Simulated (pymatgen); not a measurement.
# CaNi₅ with part of its Ni replaced by Mg

CaNi₅, hexagonal, space group P6/mmm (No. 191), a = 4.875 Å and c = 3.895 Å (computed by DFT). Kinematic patterns for neutrons of 1 Å, with 50 % of the Ni atoms replaced at random by Mg. Each pattern is scaled to its strongest line.

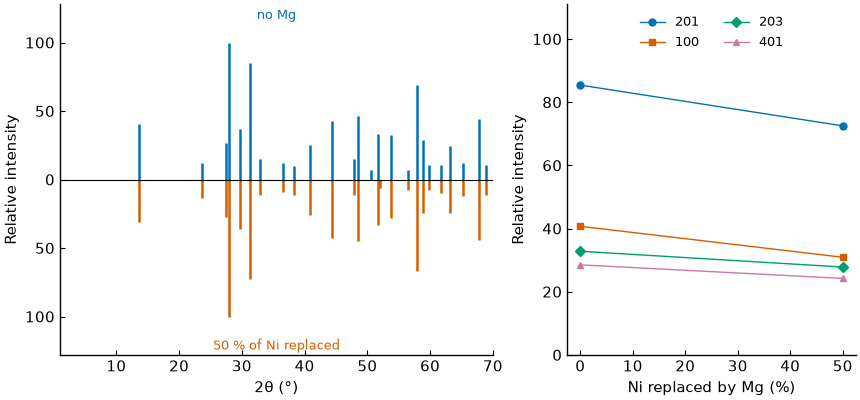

(201) at 31.26° changes most, from 85 % of the strongest line to 72 %. For neutrons Ni has a scattering length of 10.3 fm and Mg one of 5.4 fm, so the site's average goes to 7.8 fm. The cell was kept fixed, so the lines stay where they are; in a real solid solution the lattice constants would change too and shift them. The run says nothing on whether this crystal structure is the stable one.

Measured cost of the runs behind these results (pymatgen, neutron powder pattern, CaNi5): 2 runs, 1.5 s each, on 1 thread of Arm Neoverse V1, shared host.
